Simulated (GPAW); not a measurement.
# SnS₂: how losses change with momentum transfer

Berndtite-2T (SnS₂), trigonal, space group P3̄m1 (No. 164); a = 3.639 Å and c = 5.868 Å. GPAW computed the loss function with PBE in the random-phase approximation, with local fields, on 12 × 12 × 5 k-points and with Lorentzian lines of 0.30 eV full width. Each curve belongs to one momentum that the fast electron hands over, and is widened by a Gaussian of 0.8 eV, much as a spectrometer would do.

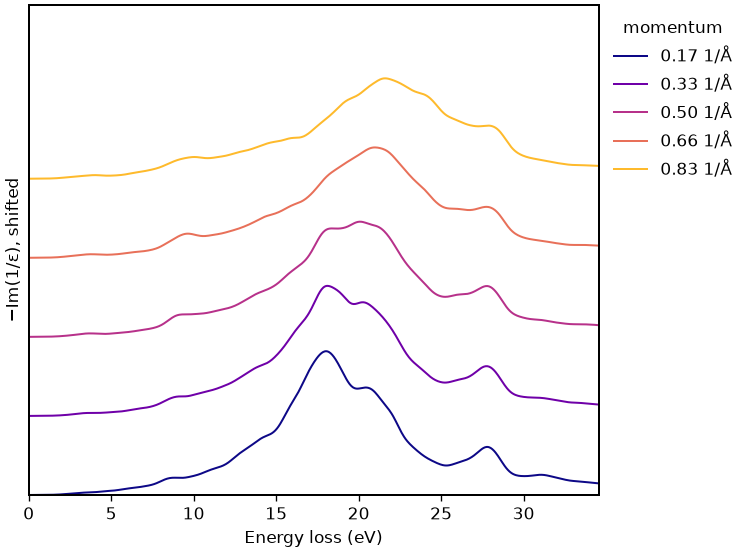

| momentum (1/Å) | highest point (eV) | its height |
| --- | --- | --- |
| 0.17 | 18.0 | 2.28 |
| 0.33 | 18.1 | 2.06 |
| 0.50 | 20.1 | 1.82 |
| 0.66 | 21.0 | 1.75 |
| 0.83 | 21.6 | 1.59 |

The highest point moves up with momentum, from 18.0 to 21.6 eV. Such a step can come from weight that passes from one maximum to another, rather than from one excitation that shifts. All momenta lie at a right angle to the main axis.

Small ripples in the curves can come from the mesh.

Wall times in the study that this comes from, which may hold more runs than are used here (GPAW, PBE, SnS2, 3 atoms, cutoff 500 eV), all on 1 thread of Arm Neoverse V2, shared host:

| run | k-mesh | local-field cutoff | wall time |
| --- | --- | --- | --- |
| SCF | 9×9×4 | – | 16 s |
| states at fixed density | 12×12×5 | – | 3.8 min |
| loss spectrum | 12×12×5 | 50 eV | 3 min |

Each time is that of one step. Some steps read the files of earlier runs, which need not all be listed here.
